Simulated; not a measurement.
# C: a line through a two-coordinate scan, part 3 of 3

One line of a two-coordinate grid on C (P6_3/mmc, No. 194; 12 atoms in the cell): slide along a1 is varied, at slide along a2 = 0.333.

DFT PBEsol, scalar-relativistic, plane waves, PAW. Earlier steps stand in the parts before.

## Step 9: The run at (4/12, 4/12) of the map's two axes

A COD entry behind a cell of this session may itself be a prediction, so a difference from it is no test against experiment.

Contents of input.yaml:

```yaml
crystal:
  lattice:
    - [-2.4987654889, 0.0, 0.0]
    - [-1.2493827445, -2.1639943915, 0.0]
    - [-1.2493827445, -0.7213314638, 12.4818111268]
  atoms:
    - { symbol: C, position: [0.0207890052, 0.0207890052, 0.9376329843] }
    - { symbol: C, position: [0.2430112274, 0.2430112274, 0.2709663177] }
    - { symbol: C, position: [0.1319001163, 0.1319001163, 0.604299651] }
    - { symbol: C, position: [0.6319001163, 0.6319001163, 0.104299651] }
    - { symbol: C, position: [0.5207890052, 0.5207890052, 0.4376329843] }
    - { symbol: C, position: [0.4096778941, 0.4096778941, 0.7709663177] }
    - { symbol: C, position: [0.3125221059, 0.3125221059, 0.0624336823] }
    - { symbol: C, position: [0.2014109948, 0.2014109948, 0.3957670157] }
    - { symbol: C, position: [0.0902998837, 0.0902998837, 0.729100349] }
    - { symbol: C, position: [0.5902998837, 0.5902998837, 0.229100349] }
    - { symbol: C, position: [0.4791887726, 0.4791887726, 0.5624336823] }
    - { symbol: C, position: [0.3680776614, 0.3680776614, 0.8957670157] }
basis:
  ecutwfc: 520.0
kpoints:
  mp_grid: { grid: [10, 10, 2] }
hamiltonian:
  xc: pbesol
  pseudopotentials: { kind: paw, paw: { folder: soft_1 } }
scf:
  occupations: { method: gaussian, width: 0.05 }
output:
  forces: true
  stress: true
  eigenvalues: true
```

The run is started by

```bash
> dft run input.yaml --threads 2 --pin off --max-ram 4096MiB --backend cpu --events-out ev --progress --plain --runs-dir out
```

Output:

```text
Warning: <dir> the record states the generating functional pbe (its physics header spells it `PBE`), which answers neither for hamiltonian.xc's functional nor for the pbesol family's — results may be inconsistent (PPs are generated against a specific XC)
Warning: crystal.symmetry: narrowed to the stabiliser of the k-point mesh — unitary ops 6 → 2; excluded 4 operations that carry a point of the 10×10×2 mesh (shift [0, 0, 0]) off the mesh (the run samples exactly the mesh kpoints.mp_grid names, as under crystal.symmetry.detect: false, and its converged state has the mesh's symmetry, not the crystal's; ε∞, the Born charges and the force constants of a linear response (`dielectric:` by the response, `phonons.method: dfpt`) are averaged over those of the crystal's operations that the state keeps within a tolerance, where `mesh_tensors`, `unaveraged_element` or `gamma_mean_max_change_ev_ang2` stands beside them; a row that `dielectric.field_direction` solves alone is averaged likewise, with nothing beside; a Γ-centred mesh of equal divisions is mapped onto itself by every operation and keeps the whole group, as does a half-shifted one under kpoints.further_shifts: images)
Warning: RAYON_NUM_THREADS=2 ignored (pool sized by the plan → 2); use --threads N
Engine: dft, aarch64-unknown-linux-gnu
Pseudopotentials: kind: paw
Pseudopotential: C, paw, valence charge 4, recommended cutoff 420 eV (normal), <dir>
Functional definition: PBEsol
  exchange = pbesol_x
  correlation = pbesol_c
Crystal: 12 atoms, lattice volume = 67.493 Å³
Basis set: ecut = 520 eV, 1817 PW (Γ), exchange–correlation on 40×40×192 points (8 copies of the dense FFT grid, shifted against one another)
Bands: 36, of which v1, the nominal top of the filled ones, is band 24 counted from 1 (23 counted from 0)
Symmetry: 2 space group operations
k-points: 62 of 200 (time reversal used)
Non-local potential: C, projectors of the file, l = 0: 2, l = 1: 2, l = 2: 1
PAW form: soft (Blöchl's): semilocal exchange-correlation on the pseudo side does not see the compensation charge
PAW frozen core: C, regenerated for the run's functional, and the local potential with it (the file was generated under x = pbe(κ = 0.804, μ = 0.2195149727645171), c = pbe(β = 0.06672455060314922))
PAW one-centre angular grid: C, 110 points (default); XC on 64 Gauss nodes
Initial density: superposition of atomic densities (chi_scale 0.1, normalization cell)
Initial wavefunctions: pseudopotential atomic-orbital guess
Functional: x = pbesol(κ = 0.804, μ = 0.12345679012345678), c = pbesol(β = 0.046)
SCF iter   1: F=—  HF=-2958.574894 eV  |F-HF|=—  |Δ(HF+E_count)|=         —  Δρ=1.36e-1  dr2=8.89e0  ethr=3.10e-3  ⟨swp⟩=5.8  Hψ=9625  notcnv=0  defer=122
preconditioner: auto → none  [insulator: Δε(μ)=0.799 eV  Ē_g=16.689 eV  σ=0.050 eV  W_gap=1.00  n_scr=10 (ndim 8)  ℏωp=31.3 eV  f_vac=0.000  D(μ)=0.00/eV (n_scr^D=0)  ε∞_Penn≈4.5]
SCF iter   2: F=—  HF=-2955.610170 eV  |F-HF|=—  |Δ(HF+E_count)|=    2.96e0  Δρ=5.53e-2  dr2=1.33e0  ethr=3.10e-3  ⟨swp⟩=2.9  Hψ=4866  notcnv=0  defer=350
SCF iter   3: F=—  HF=-2955.207514 eV  |F-HF|=—  |Δ(HF+E_count)|=   4.03e-1  Δρ=5.60e-3  dr2=1.91e-2  ethr=2.77e-3  ⟨swp⟩=2.7  Hψ=3623  notcnv=0  defer=350
SCF iter   4: F=—  HF=-2955.205656 eV  |F-HF|=—  |Δ(HF+E_count)|=   1.86e-3  Δρ=1.92e-3  dr2=4.65e-3  ethr=3.98e-5  ⟨swp⟩=2.0  Hψ=3435  notcnv=0  defer=164
automatic band count: iteration 4 solves 33 bands in place of 36: the levels show a gap, and the empty bands left out lie too high to hold charge; the band table lists the bands solved (type scf.n_extra_bands for more)
SCF iter   5: F=—  HF=-2955.205162 eV  |F-HF|=—  |Δ(HF+E_count)|=   4.94e-4  Δρ=5.71e-4  dr2=2.26e-4  ethr=9.68e-6  ⟨swp⟩=5.3  Hψ=5563  notcnv=0  defer=306
automatic band count: iteration 5 solves 36 bands in place of 33: the levels no longer show a gap clear of their residuals, so the SCF keeps every band
SCF iter   6: F=—  HF=-2955.205144 eV  |F-HF|=—  |Δ(HF+E_count)|=   1.76e-5  Δρ=1.74e-4  dr2=3.38e-5  ethr=4.70e-7  ⟨swp⟩=2.0  Hψ=3225  notcnv=0  defer=309
SCF iter   7: F=—  HF=-2955.205167 eV  |F-HF|=—  |Δ(HF+E_count)|=   2.28e-5  Δρ=5.78e-5  dr2=6.05e-6  ethr=7.04e-8  ⟨swp⟩=2.3  Hψ=2645  notcnv=0  defer=309
SCF iter   8: F=—  HF=-2955.205166 eV  |F-HF|=—  |Δ(HF+E_count)|=   1.33e-6  Δρ=1.53e-5  dr2=3.64e-7  ethr=1.26e-8  ⟨swp⟩=2.0  Hψ=2793  notcnv=0  defer=309
SCF iter   9: F=-2955.205166 eV  HF=-2955.205166 eV  |F-HF|=1.87e-8  |Δ(HF+E_count)|=   5.76e-8  Δρ=5.04e-6  dr2=2.34e-8  ethr=2.08e-10  ⟨swp⟩=13.1  Hψ=13084  notcnv=0
SCF 1 converged in 9 iterations: F = -2955.205166 eV  dr2 = 2.34e-8
SCF converged after 9 iterations
Free energy (F): -2955.205166 eV
Harris-Foulkes:  -2955.205166 eV  (|F-HF|=1.87e-8)
Internal energy: -2955.203957 eV  (E = F + TS)
E sigma→0 (E₀):  -2955.204561 eV
Entropy (-TS):   -0.001209 eV (-0.101 meV/atom)
Fermi energy:    13.842142 eV
--- Per-component energies (eV) ---
  E_band       = 217.929913
  E_kinetic    = 1075.747372
  E_local      = -641.081304  (includes V_loc(G=0)·N_el)
  E_nonlocal   = 277.620937
  E_hartree    = 151.449356
  E_xc         = -568.427501
  E_vxc        = -704.166775  (∫ρ·V_xc dr)
  E_paw        = -1152.422410  (= ΣΔE_a)
  E_vpaw       = -93.089289  (= ΣTr[D̂ρ^β])
  E_aug_tail   = 0.000021  (compensation charges beyond the density's cutoff)
  E_ewald      = -2098.343631
  E_core_change = 0.253206  (= ΣΔE_core)
  E_smearing   = -0.001209  (= −TS)
  E_closure    = 0.000000  (closes the sum)
  Σ components = -2955.205166   (vs F -2955.205166, Δ=0.00e0)
--- Forces (eV/Å), atoms counted from 1 ---
  atom   1  C      0.00430623     0.00248621    -2.95321888
  atom   2  C      0.00005768     0.00003330    -0.04981886
  atom   3  C      0.00038560     0.00022262    -0.07608253
  atom   4  C      0.00145983     0.00084283    -0.08829454
  atom   5  C     -0.00000108    -0.00000063    -0.04922742
  atom   6  C      0.00069977     0.00040401    -0.72955786
  atom   7  C     -0.00637460    -0.00368038     3.70937181
  atom   8  C      0.00001281     0.00000740     0.06689249
  atom   9  C     -0.00001324    -0.00000764     0.18411894
  atom  10  C     -0.00057572    -0.00033239     0.28917726
  atom  11  C     -0.00025229    -0.00014566     0.03870878
  atom  12  C      0.00029529     0.00017049    -0.34204346
  max |Σ_I F_I| component: 2.57e-5 eV/Å
--- Stress (GPa, compression-positive) ---
       -4.608961       0.008445      -0.024694
        0.008445      -4.618712      -0.014257
       -0.024694      -0.014257      19.259133
  P = ⅓ Tr σ = 3.3438 GPa (33.438 kbar)
--- Band table (eV; the first three rows and the last of 62) ---
  k-point 0: bands = ["-8.1911", "-7.4427", "-7.3770", "-5.2500", "-5.1444", "-2.5343", "0.0365", "3.8307", "4.1500", "9.4400", "10.0365", "10.7567", "10.7567", "10.9789", "10.9789", "11.7551", "11.7551", "12.0359", "12.0359", "13.1423", "13.1423", "13.5382", "13.5382", "13.8950", "18.3893", "19.0150", "19.0150", "19.3347", "19.3347", "20.2120", "20.7186", "20.7186", "21.0590", "21.1746", "21.1747", "21.6696"]
  k-point 1: bands = ["-8.0723", "-7.9034", "-6.5007", "-6.4551", "-3.7274", "-3.5749", "1.3468", "1.6147", "6.5968", "7.0296", "10.7034", "10.7034", "11.1930", "11.1930", "11.3839", "11.3839", "12.0071", "12.4440", "12.4440", "12.8249", "12.8249", "12.9438", "13.6612", "13.6612", "18.7293", "18.8431", "18.8432", "19.7897", "19.7897", "19.9507", "20.1410", "20.1410", "21.1234", "21.6738", "21.6954", "21.6954"]
  k-point 2: bands = ["-7.9390", "-7.2186", "-7.1000", "-5.0628", "-4.8441", "-2.3175", "0.2859", "3.9437", "4.4282", "9.3875", "9.5221", "9.8030", "10.0393", "10.2408", "10.4557", "10.6175", "11.0465", "11.2783", "11.5741", "12.0137", "12.5167", "12.7324", "13.1010", "13.8002", "17.9433", "19.0813", "19.4655", "19.6709", "20.0079", "20.4240", "20.5693", "21.0574", "21.4195", "21.6129", "21.9374", "22.3359"]
  k-point 61: bands = ["-2.7717", "-2.2191", "-2.0020", "-1.1427", "-0.7710", "-0.2323", "-0.0023", "0.3712", "1.6158", "1.7487", "2.5011", "3.3665", "4.9277", "6.8733", "7.2834", "7.4681", "7.6352", "8.2837", "8.5589", "8.6218", "8.9110", "10.1231", "10.3469", "11.9331", "14.4468", "18.2598", "18.4451", "19.5115", "19.6763", "20.4088", "20.6414", "21.2171", "21.7097", "22.5973", "22.8391", "22.8826"]
```

Run time: 21 s. Hardware: 2 threads of Arm Neoverse N1, shared host; peak memory 0.4 GiB.

That is 13.5 J/m² from the zero.

## Step 10: What came out

What follows sums up all 3 parts.

```
slide along a1  step  energy (J/m²)  slope (J/m² per unit fraction)  pressure (GPa)  band gap on the k-mesh (eV)  largest force on an atom (eV/Å)
         0.000     3            7.2                            19.2            1.07                         1.99                             4.69
         0.083     5            9.1                            25.2            1.83                         0.94                             5.13
         0.167     7           11.3                            25.3            2.82                         0.00                             5.06
         0.250     8           13.0                            13.6            3.35                         0.00                             4.16
         0.333     9           13.5                             0.0            3.34                         0.00                             3.71
         0.417     –           13.0                           −13.6            3.35                         0.00                             4.16
         0.500     –           11.3                           −25.3            2.82                         0.00                             5.06
         0.583     –            9.1                           −25.2            1.83                         0.94                             5.13
         0.667     –            7.2                           −19.2            1.07                         1.99                             4.69
         0.750     –            6.0                           −10.3            0.66                         2.22                             4.73
         0.833     –            5.5                             0.0            0.53                         2.26                             4.74
         0.917     –            6.0                            10.3            0.66                         2.22                             4.73
```

Energies count from the perfect crystal. Rows without a step come from runs not printed here or follow by symmetry. Slopes come from the forces (and the stress, where the cell changes), not from differences of energies.

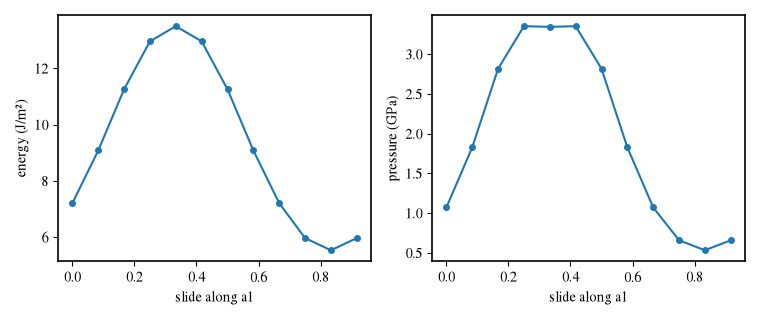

Energy and pressure along the line.

```csv
run,outcome
"step 4, run with chi_scale 0.1 (against step 3)",0.0 meV/atom
"step 6, run with ecutwfc 25.7 Ry, mp_grid.grid [8, 8, 2], occupations.method tetrahedron, width left out (against step 5)",+21.2 meV/atom; the pressure goes from 1.8 to 1.4 GPa
```

**Reading.** The lowest point of the line is at 0.833, 5.5 J/m² from the zero. A fit to energies and slopes at the lowest point and its two neighbours puts the minimum at 0.8333, with a curvature of about 130 J/m² per (unit fraction)². The highest point computed, at 0.333, lies 8.0 J/m² above the lowest. The gap on the mesh reads zero on part of the line; semilocal functionals close small gaps early. This is one cut through a surface in two coordinates; the map's lowest point lies off it. The gap on the mesh closes on part of the grid.
